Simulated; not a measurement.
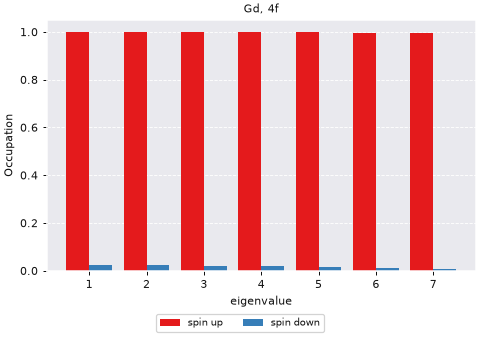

Eigenvalues of the local occupation matrix of the f shell (Löwdin-orthogonalised atomic projectors).

Calculation on Gd₂Mo₂C₃, space group C2/m (No. 12), 7 atoms in the cell.

Method: DFT PBEsol, scalar-relativistic, plane waves, PAW, spin-polarised, 6×6×4 k mesh, 420 eV cutoff, Gaussian smearing of 0.1 eV.

> How many states of the shell are filled, counting eigenvalues over 0.6?

Counting eigenvalues over 0.6 as filled, Gd has 7 filled f states (f⁷), 7 up and 0 down; the eigenvalues sum to 7.1.

The run may have settled in a state above the lowest, so this need not be the ground state. The k mesh is coarse for this system. The cell is at −7 GPa in this functional. Spin-orbit coupling is left out, which matters for Gd. Open shells can settle in several states, and this one need not be the lowest.

Cost: the PBEsol single point behind this (7 atoms in its input) took 2.4 s on 8 threads of AMD EPYC 9R45 (Zen 5), with a peak memory of 1 GiB. The host was shared, so the time is rough. The program was a development build.
